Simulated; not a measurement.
# NbSeS monolayer: trends of the computed U

Aim: see how the computed U of Nb in NbSeS monolayer follows the conditions that the steps change.

Program: an electronic-structure code. Level of theory: functionals named at each step; plane waves, U on orthogonalised atomic orbitals unless named otherwise, collinear spin, no spin–orbit coupling. Results are calculated unless marked as measured.

### Step 1. The starting structure

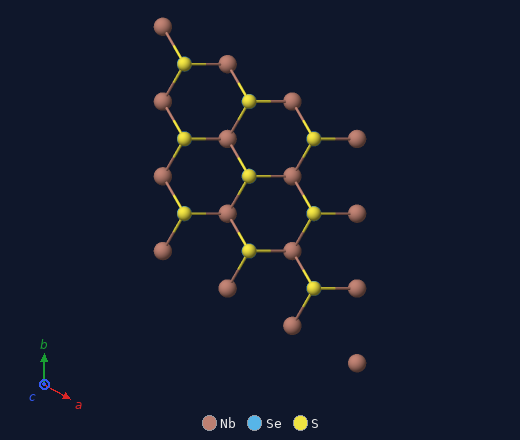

The starting structure, seen from above (niobium pink, selenium blue, sulfur yellow). 3×3×1 cells are drawn. Bonds to atoms that aren't drawn are left out. Some periodic images of atoms are drawn too.

The cell holds 3 atoms: 1 Nb, 1 Se and 1 S. Its edges and angles: a = 3.436 Å, b = 3.436 Å, c = 18.229 Å, α = 90.0°, β = 90.0°, γ = 120.0°. It derives from NbSeS. one layer cut from the bulk crystal, unrelaxed, 15 A of vacuum. Vacuum lies along c.

Coordinates:

```cif
data_structure
_symmetry_space_group_name_H-M 'P 1'
_symmetry_Int_Tables_number 1
_cell_length_a 3.4362
_cell_length_b 3.4362
_cell_length_c 18.2288
_cell_angle_alpha 90.000
_cell_angle_beta 90.000
_cell_angle_gamma 120.000
_cell_volume 186.40
loop_
_atom_site_label
_atom_site_type_symbol
_atom_site_fract_x
_atom_site_fract_y
_atom_site_fract_z
_atom_site_occupancy
Nb1 Nb 0.00000 0.00000 0.50579 1
Se2 Se 0.33333 0.66667 0.41144 1
S3 S 0.33333 0.66667 0.58856 1
```

The cell comes from a database of computed structures, and need not be the one that the compound takes in experiment.

### Step 2. Choosing the state

The response depends on the magnetic state, so a state is chosen first, with a typed U.

2 starts were run under PBEsol with U = 1.47 eV on Nb d, ortho-atomic projectors; the lowest per atom is taken, and its run is shown. Energies are taken at zero occupation width.

Contents of input.yaml:

```yaml
crystal:
  lattice:
    - [3.436156854, 2.89e-07, 0.0]
    - [-1.718078677, 2.975798982, 0.0]
    - [0.0, 0.0, 18.228785]
  atoms:
    - { symbol: Nb, position: [0.0, 0.0, 0.505791], spin: 1.0 }
    - { symbol: Se, position: [0.333333333, 0.666666667, 0.411437] }
    - { symbol: S, position: [0.333333333, 0.666666667, 0.588563] }
magnetization:
  spin_polarized: true
kpoints:
  mp_grid: { grid: [9, 9, 1] }
hamiltonian:
  xc: pbesol
  hubbard:
    sites: [{ species: Nb, l: d, u_eff: 1.47 }]
    projectors: ortho-atomic
scf:
  occupations: { method: fermi_dirac, width: 0.05 }
output:
  eigenvalues: true
```

The run is started by

```bash
$ dft run input.yaml --threads 4 --pin off --max-ram 8192MiB --backend cpu --events-out ev --progress --plain --runs-dir out
```

Numbers of over 12 decimals in the logs are rounded to 6 here.

What it wrote:

```text
Engine: dft, aarch64-unknown-linux-gnu
Pseudopotentials: kind: paw
Pseudopotential: Nb, paw, valence charge 13, recommended cutoff 420 eV (normal), Nb.paw
Pseudopotential: Se, paw, valence charge 16, recommended cutoff 420 eV (normal), Se.paw
Pseudopotential: S, paw, valence charge 6, recommended cutoff 420 eV (normal), S.paw
Functional definition: PBEsol
  exchange = pbesol_x
  correlation = pbesol_c
Crystal: 3 atoms, lattice volume = 186.395 Å³
Basis set: ecut = 420 eV, 3589 PW (Γ)
Bands: 22, of which v1, the nominal top of the filled ones, is band 18 counted from 1 (17 counted from 0)
Symmetry: 6 space group operations
Space group: P3m1 (ITA 156), of the structure as read, at distance tolerance 5.7e-5 Å
Magnetic group: BNS 156.49 (UNI 1279), of the structure as read, at distance tolerance 5.7e-5 Å
k-points: 12 of 81 (time reversal used)
Non-local potential: Nb, projectors of the file, l = 0: 3, l = 1: 2, l = 2: 2, l = 3: 1
Non-local potential: Se, projectors of the file, l = 0: 2, l = 1: 2, l = 2: 3, l = 3: 1
Non-local potential: S, projectors of the file, l = 0: 2, l = 1: 2, l = 2: 2
PAW form: soft (Blöchl's): semilocal exchange-correlation on the pseudo side does not see the compensation charge
PAW frozen core: Nb, regenerated for the run's functional, and the local potential with it (the file was generated under x = pbe(κ = 0.804, μ = 0.219515), c = pbe(β = 0.066725))
PAW frozen core: Se, regenerated for the run's functional, and the local potential with it (the file was generated under x = pbe(κ = 0.804, μ = 0.219515), c = pbe(β = 0.066725))
[...]
SCF converged after 18 iterations
Magnetization: 0.8399 μB (17.9200 up, 17.0800 down)
Absolute magnetization: 0.9486 μB (∫|ρ↑−ρ↓|, with the PAW one-centre terms)
Spin contamination: 0.0136 ħ² per cell (⟨S²⟩ above its minimum at these occupations)
Per-site moments (μB) at R_I (Å): [(0.486516, 1.028135), (-0.024422, 1.083076), (0.014356, 1.028135)]
Free energy (F): -10805.724257 eV
Harris-Foulkes:  -10805.724257 eV  (|F-HF|=1.20e-10)
Internal energy: -10805.713884 eV  (E = F + TS)
E sigma→0 (E₀):  -10805.719071 eV
Entropy (-TS):   -0.010374 eV (-3.458 meV/atom)
Fermi energy:    -0.335992 eV
--- Per-component energies (eV) ---
  E_band       = -868.878962
  E_kinetic    = 617.528718
  E_local      = -21964.242781  (includes V_loc(G=0)·N_el)
  E_nonlocal   = -443.702135
  E_hartree    = 10606.600831
  E_xc         = -373.260450
  E_vxc        = -396.996740  (∫ρ·V_xc dr)
  E_hubbard    = 1.688644  (on-site DFT+U / exact-exchange correction)
  E_vhub       = 0.399950  (the Hubbard potential's part of the band-sum identity)
  E_paw        = -5469.198604  (= ΣΔE_a)
  E_vpaw       = 104.933353  (= ΣTr[D̂ρ^β])
  E_aug_tail   = -0.000585  (compensation charges beyond the density's cutoff)
  E_ewald      = 6217.613367
  E_core_change = 1.259109  (= ΣΔE_core)
  E_smearing   = -0.010374  (= −TS)
  E_closure    = -0.000000  (closes the sum)
  Σ components = -10805.724257   (vs F -10805.724257, Δ=0.00e0)
--- Band table (eV; the first three rows and the last of 24) ---
  k-point 0 ↑: bands = [... 14 lower, -1.9464, -1.6300, -1.6300, -0.0600, 2.2247, 2.2247, 2.3815, 2.3815]
  k-point 1 ↑: bands = [... 14 lower, -2.4269, -1.8228, -1.4444, -0.2326, 1.9335, 2.1448, 2.2020, 2.5191]
  k-point 2 ↑: bands = [... 14 lower, -2.8846, -2.0250, -1.5814, -0.7866, 1.6713, 1.8699, 2.3160, 3.0899]
  k-point 11 ↓: bands = [... 14 lower, -3.6394, -2.9890, -2.0865, 0.3853, 1.9315, 3.1119, 3.5458, 4.2518]
Occupation matrices written to <dir>
```

Run time: 4.3 s. Hardware: 4 threads of Arm Neoverse V1, shared host; peak memory 0.49 GiB.

The column dr2 measures how far the density is from self-consistency, as an energy; F and HF (Harris–Foulkes) agree once it is small.

```csv
start,atoms,final state,energy (meV an atom)
parallel +,3,ferromagnetic,0.0
"compensated q=(0,1/2,0) +−",6,weakly magnetic,11.4
```

Spin moment in the sphere by atom:

```csv
atom,spin moment in the sphere (μB)
Nb1,0.487
Se2,-0.024
S3,0.014
```

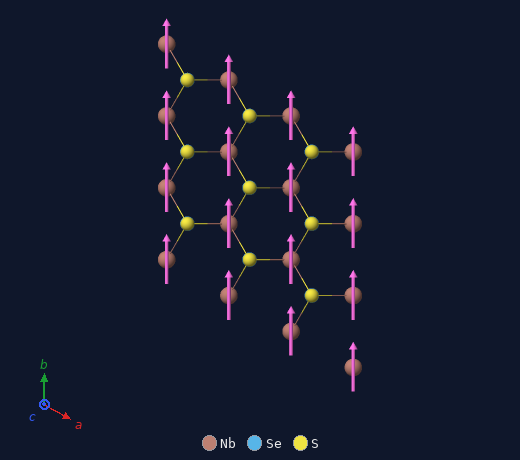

Spin moment in the sphere as arrows, the longest 0.487 μB. Up and down stand for the sign. Arrows give size and sign along the axis of quantisation, drawn up and down the page. Bonds to atoms that aren't drawn are left out. 3×3×1 cells are drawn. Some periodic images of atoms are drawn too.

Spin density of the compensated q=(0,1/2,0) +− start:

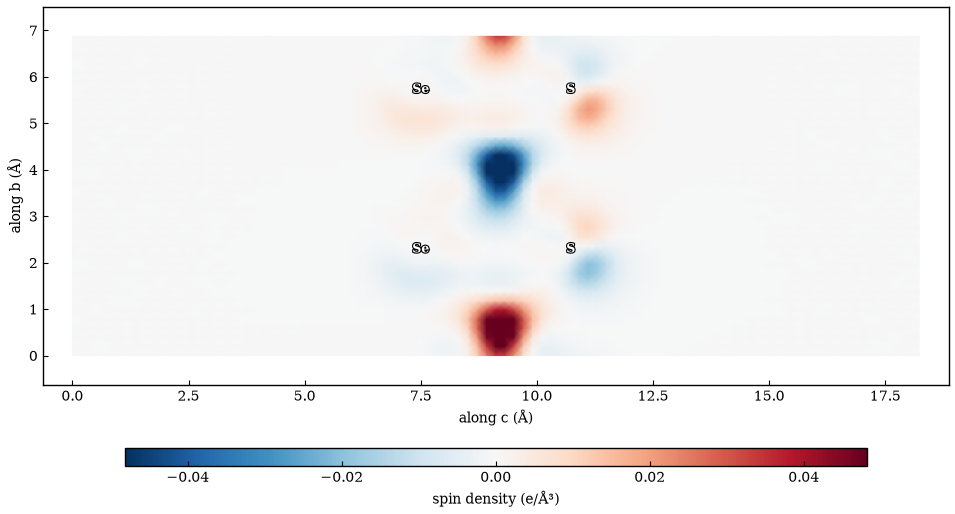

Spin density in the cb plane at fractional x = 0.333, with atoms of Se and S within 0.2 Å of it.

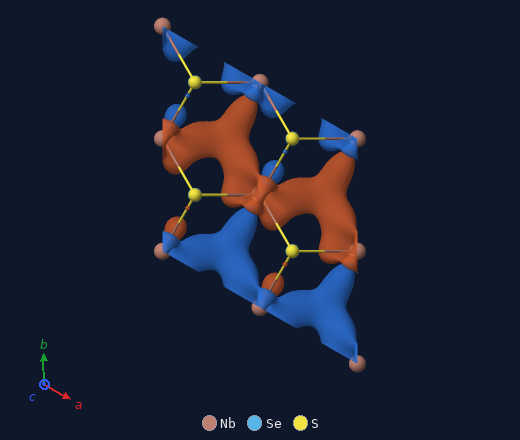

Surfaces of spin density = ±0.027 e/Å³, which hold about 50 % of the integral of its size. The two colours are the two signs. 2×1×1 cells are drawn. Bonds to atoms that aren't drawn are left out.

### Step 3. PBE, q-mesh 3×3×1

A mesh of wavevectors stands for a supercell in which the shifted site is farther from its images.

Contents of input.yaml:

```yaml
crystal:
  lattice:
    - [3.436156854, 2.89e-07, 0.0]
    - [-1.718078677, 2.975798982, 0.0]
    - [0.0, 0.0, 18.228785]
  atoms:
    - { symbol: Nb, position: [0.0, 0.0, 0.505791], spin: 0.5 }
    - { symbol: Se, position: [0.333333333, 0.666666667, 0.411437] }
    - { symbol: S, position: [0.333333333, 0.666666667, 0.588563] }
magnetization:
  spin_polarized: true
kpoints:
  mp_grid: { grid: [6, 6, 1] }
hamiltonian:
  xc: pbe
  hubbard:
    sites: [{ species: Nb, l: d, u_eff: linear-response }]
    projectors: ortho-atomic
    lr: { qmesh: [3, 3, 1] }
scf:
  occupations: { method: fermi_dirac, width: 0.05 }
output:
  eigenvalues: true
```

What it wrote:

```text
[...]
davidson cushion auto → off  (block headroom 4 ≥ Hubbard manifold empty extent 3; pin scf.eigensolver.cushion to override)
LR-U cycle 1: input U_eff = [0.000] eV
Crystal: 3 atoms, lattice volume = 186.395 Å³
Basis set: ecut = 420 eV, 3589 PW (Γ)
Bands: 22, of which v1, the nominal top of the filled ones, is band 18 counted from 1 (17 counted from 0)
Symmetry: 6 space group operations
[...]
k-points: 7 of 36 (time reversal used)
[...]
Starting moments: Σ|m| = 0.5 μB on 1 of 3 sites
[...]
iter 1 solved again at ethr=1.92e-2 eV; its pass at ethr=1.00e-1 eV (dr2=6.73e0 eV) is discarded
[...]
SCF iter  18: F=-10926.319550 eV  HF=-10926.319550 eV  |F-HF|=3.64e-12  |Δ(HF+E_count)|=  6.00e-11  Δρ=2.83e-8 (↑2.83e-8 ↓2.83e-8)  dr2=2.86e-12  dr2_m=1.05e-12  M=0.480 μB ∫|m|=0.496 μB  ethr=1.00e-12  ⟨swp⟩=2.6  Hψ=565  notcnv=0
SCF 1 converged in 18 iterations: F = -10926.319550 eV  dr2 = 2.86e-12
[...]
LR-U reference ψ shed before the perturbed-orbit SCFs — 0.02 GiB of wavefunction and exchange-operator storage released
NSCF: frozen V_eff on 7 k-points
[...]
DFPT response loops at q = (0, 0.333333, 0) (fractional): preconditioner auto → none (partly filled bands, converged f_vac=0.636); β = 0.30; Broyden in place of MSR1
[...]
LR-U cycle 1: largest |computed − input| of the U and V asked for = 2.9188 eV
LR-U result after 1 cycle(s), on the 3×3×1 q mesh at shift [0, 0, 0]:
  orbit [0]: n₀ = 4.0826, χ₀ = -1.1997 eV⁻¹, χ = -0.2659 eV⁻¹, U = 2.919 eV (written back: yes)
  q = [0.0000, 0.0000, 0.0000], weight 0.1111: sites [0] shifted on 7 pairs of k-points with 22 bands, 6 passes, the loops' stops and last bands leave some 1.7e-4 eV⁻¹ in χ
[...]
SCF 2 converged in 18 iterations: F = -10922.990380 eV  dr2 = 2.76e-8
SCF converged after 18 iterations
Magnetization: 0.9993 μB (17.9996 up, 17.0004 down)
Absolute magnetization: 1.3268 μB (∫|ρ↑−ρ↓|, with the PAW one-centre terms)
[...]
Per-site moments (μB) at R_I (Å): [(0.666031, 1.028135), (-0.081671, 1.083076), (-0.027025, 1.028135)]
Free energy (F): -10922.990380 eV
[...]
Internal energy: -10922.990147 eV  (E = F + TS)
E sigma→0 (E₀):  -10922.990263 eV
Entropy (-TS):   -0.000233 eV (-0.078 meV/atom)
Fermi energy:    -0.108797 eV
[...]
--- Band table (eV; the first three rows and the last of 14) ---
  k-point 0 ↑: bands = [... 14 lower, -1.9092, -1.6518, -1.6518, -0.3262, 2.2395, 2.2395, 2.3331, 2.3331]
  k-point 1 ↑: bands = [... 14 lower, -2.8008, -2.0145, -1.4469, -0.7188, 1.6537, 1.9605, 2.1486, 2.8077]
  k-point 2 ↑: bands = [... 14 lower, -3.0713, -1.8404, -1.8253, -1.4572, 1.4894, 1.5681, 2.8162, 3.5608]
  k-point 6 ↓: bands = [... 14 lower, -3.5330, -2.9564, -2.0359, 0.8289, 2.6434, 3.2101, 3.8410, 4.3605]
Occupation matrices written to <dir>
```

Run time: 23 s. Hardware: 4 threads; peak memory 0.7 GiB; 86 s of CPU time.

Site by site:

```csv
site,electrons,χ₀ (1/eV),χ (1/eV),U (eV)
Nb1,4.083,-1.200,-0.2659,2.92
```

For Nb1 the on-site elements alone give 1/χ₀ − 1/χ = 2.93 eV, the inverses of the full matrices 2.90 eV, and the program reports 2.92 eV, after an interpolation towards a dense mesh that it makes on unshifted meshes and on single cells of several shells. The state, moments and gap printed next belong to the closing SCF at this U.

This step gave:

| Property | Result |
| --- | --- |
| magnetization | 0.999 μB |
| final state | ferromagnetic |
| largest moment | 0.666 μB |

U on Nb is 2.92 eV.

### Step 4. PBE, q-mesh 3×3×1, from U = 1.5 eV

The response is now measured on a state that already has a U. Where the value that comes out equals the one put in, U is self-consistent.

input.yaml: that of step 3 with these lines changed.

```diff
@@ -16,3 +16,3 @@
   hubbard:
-    sites: [{ species: Nb, l: d, u_eff: linear-response }]
+    sites: [{ species: Nb, l: d, u_eff: linear-response, starting_u: 1.5 }]
     projectors: ortho-atomic
```

What it wrote:

```text
[...]
LR-U cycle 1: input U_eff = [1.500] eV
Crystal: 3 atoms, lattice volume = 186.395 Å³
Basis set: ecut = 420 eV, 3589 PW (Γ)
Bands: 22, of which v1, the nominal top of the filled ones, is band 18 counted from 1 (17 counted from 0)
Symmetry: 6 space group operations
[...]
k-points: 7 of 36 (time reversal used)
[...]
Starting moments: Σ|m| = 0.5 μB on 1 of 3 sites
[...]
SCF iter  28: F=-10924.568940 eV  HF=-10924.568940 eV  |F-HF|=3.64e-12  |Δ(HF+E_count)|=  7.28e-12  Δρ=1.35e-8 (↑1.35e-8 ↓9.92e-9)  dr2=2.37e-13  dr2_m=1.92e-13  M=0.947 μB ∫|m|=1.107 μB  ethr=1.00e-12  ⟨swp⟩=2.0  Hψ=557  notcnv=0
SCF 1 converged in 28 iterations: F = -10924.568940 eV  dr2 = 2.37e-13
[...]
LR-U cycle 1: largest |computed − input| of the U and V asked for = 1.3597 eV
LR-U result after 1 cycle(s), on the 3×3×1 q mesh at shift [0, 0, 0]:
[...]
SCF 2 converged in 19 iterations: F = -10923.055312 eV  dr2 = 1.62e-9
SCF converged after 19 iterations
Magnetization: 0.9991 μB (17.9996 up, 17.0004 down)
Absolute magnetization: 1.3187 μB (∫|ρ↑−ρ↓|, with the PAW one-centre terms)
[...]
Per-site moments (μB) at R_I (Å): [(0.662413, 1.028135), (-0.079789, 1.083076), (-0.025161, 1.028135)]
Free energy (F): -10923.055312 eV
[...]
Internal energy: -10923.055030 eV  (E = F + TS)
E sigma→0 (E₀):  -10923.055171 eV
Entropy (-TS):   -0.000281 eV (-0.094 meV/atom)
Fermi energy:    -0.111929 eV
[...]
--- Band table (eV; the first three rows and the last of 14) ---
  k-point 0 ↑: bands = [... 14 lower, -1.9093, -1.6502, -1.6502, -0.3180, 2.2401, 2.2401, 2.3352, 2.3352]
  k-point 1 ↑: bands = [... 14 lower, -2.7999, -2.0121, -1.4463, -0.7113, 1.6574, 1.9635, 2.1500, 2.8084]
  k-point 2 ↑: bands = [... 14 lower, -3.0711, -1.8386, -1.8227, -1.4507, 1.4950, 1.5755, 2.8177, 3.5616]
  k-point 6 ↓: bands = [... 14 lower, -3.5353, -2.9552, -2.0364, 0.8153, 2.6228, 3.2081, 3.8314, 4.3574]
Occupation matrices written to <dir>
```

The job ended after 21 s (4 threads; peak memory 0.7 GiB; 79 s of CPU time).

Bare and screened response, and U:

```csv
site,electrons,χ₀ (1/eV),χ (1/eV),U (eV)
Nb1,4.032,-0.9085,-0.2521,2.86
```

For Nb1 the on-site elements alone give 1/χ₀ − 1/χ = 2.87 eV, the inverses of the full matrices 2.86 eV, and the program reports 2.86 eV. The state, moments and gap printed next belong to the closing SCF at this U.

This step gave:

* magnetization: 0.999 μB
* final state: ferromagnetic
* largest moment: 0.662 μB

U on Nb is 2.86 eV here against 2.92 eV (-2 %) in the run that differs in the starting U alone (PBE, q-mesh 3×3×1), at 0.91 times its CPU time.

### Step 5. PBE, q-mesh 2×2×1, strain in the plane to area × 1.08

A change of volume alters both the overlap and the screening, so U need not stay put.

The cell differs from that of the last finished run.

input.yaml, the sections that differ from step 4:

```yaml
crystal:
  lattice:
    - [3.5709589523, 3.003e-07, 0.0]
    - [-1.785479736, 3.092541018, 0.0]
    - [0.0, 0.0, 18.228785]
  atoms:
    - { symbol: Nb, position: [0.0, 0.0, 0.505791], spin: 0.5 }
    - { symbol: Se, position: [0.333333333, 0.666666667, 0.411437] }
    - { symbol: S, position: [0.333333333, 0.666666667, 0.588563] }
hamiltonian:
  xc: pbe
  hubbard:
    sites: [{ species: Nb, l: d, u_eff: linear-response }]
    projectors: ortho-atomic
    lr: { qmesh: [2, 2, 1] }
# magnetization, kpoints, scf, output: as in step 4
```

What it wrote:

```text
[...]
k-point 0 ↑: bands = [... 14 lower, -2.1926, -2.1926, -2.0501, -0.7254, 1.5173, 1.5173, 1.6006, 1.6006]
  k-point 1 ↑: bands = [... 14 lower, -3.0697, -2.5139, -1.7703, -1.1325, 1.0634, 1.2698, 1.4457, 2.0133]
  k-point 2 ↑: bands = [... 14 lower, -3.4382, -2.4025, -2.1048, -1.7845, 0.7758, 0.8890, 2.0313, 2.7184]
  k-point 6 ↓: bands = [... 14 lower, -3.8709, -3.2203, -2.2608, 0.3589, 1.9918, 2.6991, 3.0399, 3.3393]
Occupation matrices written to <dir>
[key lines of the parts left out:]
SCF converged after 16 iterations
Magnetization: 1.0000 μB (18.0000 up, 17.0000 down)
Free energy (F): -10922.972721 eV
Fermi energy:    -0.601231 eV
```

Wall time 17 s (4 threads); peak memory 0.65 GiB.

The response of each shell:

```csv
site,electrons,χ₀ (1/eV),χ (1/eV),U (eV)
Nb1,3.987,-1.187,-0.2697,2.85
```

For Nb1 the on-site elements alone give 1/χ₀ − 1/χ = 2.86 eV, the inverses of the full matrices 2.82 eV, and the program reports 2.85 eV, after an interpolation towards a dense mesh that it makes on unshifted meshes and on single cells of several shells. The state, moments and gap printed next belong to the closing SCF at this U.

Read from the output:

- magnetization: 1 μB
- final state: ferromagnetic
- largest moment: 0.739 μB

U on Nb is 2.85 eV. No earlier run differs from this one in a single respect, so no shift is read off.

### Step 6. PBE, q-mesh 3×3×1, from U = 4.5 eV

The response is now measured on a state that already has a U. Where the value that comes out equals the one put in, U is self-consistent.

input.yaml, the sections that differ from step 5:

```yaml
crystal:
  lattice:
    - [3.436156854, 2.89e-07, 0.0]
    - [-1.718078677, 2.975798982, 0.0]
    - [0.0, 0.0, 18.228785]
  atoms:
    - { symbol: Nb, position: [0.0, 0.0, 0.505791], spin: 0.5 }
    - { symbol: Se, position: [0.333333333, 0.666666667, 0.411437] }
    - { symbol: S, position: [0.333333333, 0.666666667, 0.588563] }
hamiltonian:
  xc: pbe
  hubbard:
    sites: [{ species: Nb, l: d, u_eff: linear-response, starting_u: 4.5 }]
    projectors: ortho-atomic
    lr: { qmesh: [3, 3, 1] }
# magnetization, kpoints, scf, output: as in step 5
```

What it wrote:

```text
[...]
LR-U cycle 1: input U_eff = [4.500] eV
Crystal: 3 atoms, lattice volume = 186.395 Å³
Basis set: ecut = 420 eV, 3589 PW (Γ)
Bands: 22, of which v1, the nominal top of the filled ones, is band 18 counted from 1 (17 counted from 0)
Symmetry: 6 space group operations
[...]
k-points: 7 of 36 (time reversal used)
[...]
k-point 0 ↑: bands = [... 14 lower, -1.9093, -1.6506, -1.6506, -0.3203, 2.2399, 2.2399, 2.3346, 2.3346]
  k-point 1 ↑: bands = [... 14 lower, -2.8001, -2.0128, -1.4465, -0.7134, 1.6563, 1.9626, 2.1495, 2.8082]
  k-point 2 ↑: bands = [... 14 lower, -3.0712, -1.8391, -1.8235, -1.4526, 1.4934, 1.5734, 2.8172, 3.5614]
  k-point 6 ↓: bands = [... 14 lower, -3.5347, -2.9556, -2.0362, 0.8191, 2.6286, 3.2087, 3.8341, 4.3583]
Occupation matrices written to <dir>
[key lines of the parts left out:]
SCF converged after 19 iterations
Magnetization: 0.9992 μB (17.9996 up, 17.0004 down)
Free energy (F): -10923.036772 eV
Fermi energy:    -0.111050 eV
```

It took 20 s on 4 threads; peak memory 0.7 GiB; 76 s of CPU time.

Site by site:

```csv
site,electrons,χ₀ (1/eV),χ (1/eV),U (eV)
Nb1,3.954,-0.7879,-0.2408,2.88
```

For Nb1 the on-site elements alone give 1/χ₀ − 1/χ = 2.88 eV, the inverses of the full matrices 2.88 eV, and the program reports 2.88 eV. The state, moments and gap printed next belong to the closing SCF at this U.

This step gave:

```yaml
magnetization: 0.999 μB
final_state: ferromagnetic
largest_moment: 0.663 μB
```

U on Nb is 2.88 eV here against 2.86 eV (+0.6 %) in the run that differs in the starting U alone (PBE, q-mesh 3×3×1, from U = 1.5 eV), at 0.96 times its CPU time.

### Step 7. r²SCAN, q-mesh 3×3×1

U mends what the functional lacks, so it depends on the functional.

input.yaml: that of step 6 with these lines changed.

```diff
@@ -14,5 +14,5 @@
 hamiltonian:
-  xc: pbe
+  xc: r2scan
   hubbard:
-    sites: [{ species: Nb, l: d, u_eff: linear-response, starting_u: 4.5 }]
+    sites: [{ species: Nb, l: d, u_eff: linear-response }]
     projectors: ortho-atomic
```

What it wrote:

```text
Error: hamiltonian.hubbard.lr.qmesh with hamiltonian.xc: <meta-GGA that reads τ> with magnetization.spin_polarized: true — the response kernel under a τ-dependent (meta-GGA) functional is the unpolarised one; omit hamiltonian.hubbard.lr.qmesh, so that shifted SCFs measure the parameters on one cell, or on those of lr_supercell where it is served
```

Wall time 0.02 s (4 threads); peak memory 0.031 GiB.

The program refused the input before any cycle.

The program's message: “Error: hamiltonian.hubbard.lr.qmesh with hamiltonian.xc: <meta-GGA that reads τ> with magnetization.spin_polarized: true — the response kernel under a τ-dependent (meta-GGA) functional is the unpolari …”

(Part 1 of 3 ends here.)

[Logs and program files are shortened in this print: banners, set-up blocks, solver, clock and traceback lines can be left out without a mark of their own.]

[Logs are printed without paths, hosts, clocks, repeated set-up lines and the standing remarks that a program may print on its own settings, such as how far it seeks lower states.]

[Hosts, paths, dates, database ids (printed as entryN), source tags and the programs' standing remarks are cut or masked in the printed files.]

[Where a cell is said to come from a database of computed structures, the database is the Materials Project.]
